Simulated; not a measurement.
# AlRh: what Al Kα photoemission sees of the valence band

AlRh (space group Pm3̄m, No. 221); a = 2.977 Å. An r²SCAN calculation by the program (a plane-wave cutoff of 500 eV and 14 × 14 × 14 k-points); the density of states was taken on 18 × 18 × 18 k-points. Each shell's density of states is weighted with its atomic cross section and its angular factor (unpolarised light, analyser at 60°) and broadened (Gaussian of 0.3 eV, Lorentzian of 0.2 eV growing by 0.03 eV per eV of depth).

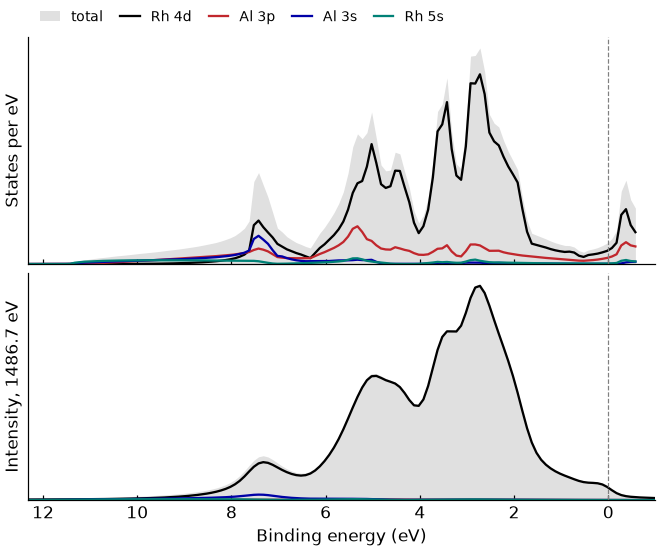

Of the filled states in the plot 71 % are Rh 4d, but they give 96 % of the intensity that these states yield at 1486.7 eV, since their cross section per electron is the larger one. In the plot the spectrum peaks at 2.7 eV (Rh 4d, 99 %), 5.0 eV (Rh 4d, 98 %) and 7.3 eV (Rh 4d, 86 %).

The levels are Kohn–Sham ones, so measured peaks can lie elsewhere, and satellites and background are missing. Whether AlRh takes this structure at room conditions isn't tested here.

Cost of the run (SCF, bands and DOS, r2SCAN, AlRh, 2 atoms, k-mesh 14×14×14, cutoff 500 eV, dense mesh 18×18×18): 3.9 s of wall time on 4 threads of AMD EPYC 7B13 (Zen 3), shared host.
